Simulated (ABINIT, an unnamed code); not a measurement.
Two runs on KBr (Fm-3m).

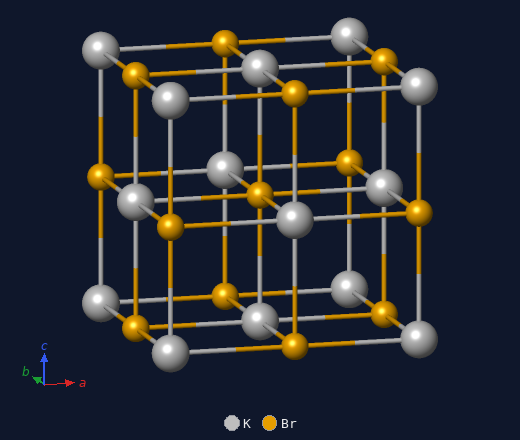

The structure (potassium light grey, bromine orange). Some periodic images of atoms are drawn too.

```
K Br
1.0
     0.00000    3.30000    3.30000
     3.30000    0.00000    3.30000
     3.30000    3.30000    0.00000
K Br
1 1
Cartesian
  0.0000 0.0000 0.0000
  3.3000 3.3000 3.3000
```

The cell and positions come from the Crystallography Open Database and are kept as given unless a step says otherwise.

The first (ABINIT, G0W0 on LDA, norm-conserving files, 4×4×4 mesh, 95 bands, screening to 141.5 eV, Godby-Needs plasmon pole) moved the gap on the mesh from 4.03 eV to 6.79 eV.

What gap does the second give (ABINIT, G0W0 on LDA, norm-conserving files, 4×4×4 mesh, 95 bands, screening to 141.5 eV, contour deformation)?

6.74 eV, that is −0.04 eV from the first. These two treatments agree here; that need not hold for other pole counts or grids.

In the G0W0 run levels were corrected at 1 k point alone, so a gap called «on the mesh» is the least over those, and an edge elsewhere would be missed.

The many-body steps are scalar-relativistic: spin-orbit coupling is not in them.

Wall times in the study that this comes from, which may hold more runs than are used here (ABINIT, LDA, KBr, 2 atoms, cutoff 32 Ha), all on 4 MPI ranks of Arm Neoverse V2, shared host:

| run | k-mesh | bands | screening cutoff | frequencies | wall time |
| --- | --- | --- | --- | --- | --- |
| SCF | 6×6×6 | – | – | – | 8.2 s |
| states at fixed density | 4×4×4 | 230 | – | – | 1.8 min |
| screening | 4×4×4 | 95 | 5.2 Ha | plasmon pole | 21 s |
| G0W0 self-energy | 4×4×4 | 95 | 5.2 Ha | plasmon pole | 6.7 s |
| screening | 4×4×4 | 95 | 5.2 Ha | – | 39 s |
| G0W0 self-energy | 4×4×4 | 95 | 5.2 Ha | contour deformation | 5.5 s |

Each time is that of one step. Some steps read the files of earlier runs, which need not all be listed here.

[Paths, hosts, dates, memory and timing lines, banners, echoed tables and standing remarks are left out of the program output.]

[Logs are printed without paths, hosts, clocks, repeated set-up lines and the standing remarks that a program may print on its own settings, such as how far it seeks lower states.]

[Runs of the session that timed out or met a known fault of the program may be left out.]

[Hosts, paths, dates, database ids (printed as entryN), source tags and the programs' standing remarks are cut or masked in the printed files.]

[G0W0 gaps are taken among the corrected bands and points alone; a level outside them can change the order at an edge.]

[Where the unnamed code stands beside ABINIT at settings called matched, ABINIT's density can come from a denser mesh and the files from another edition; pairs whose starting gaps differed by over 0.03 eV were left out, so agreement reads better than it is.]
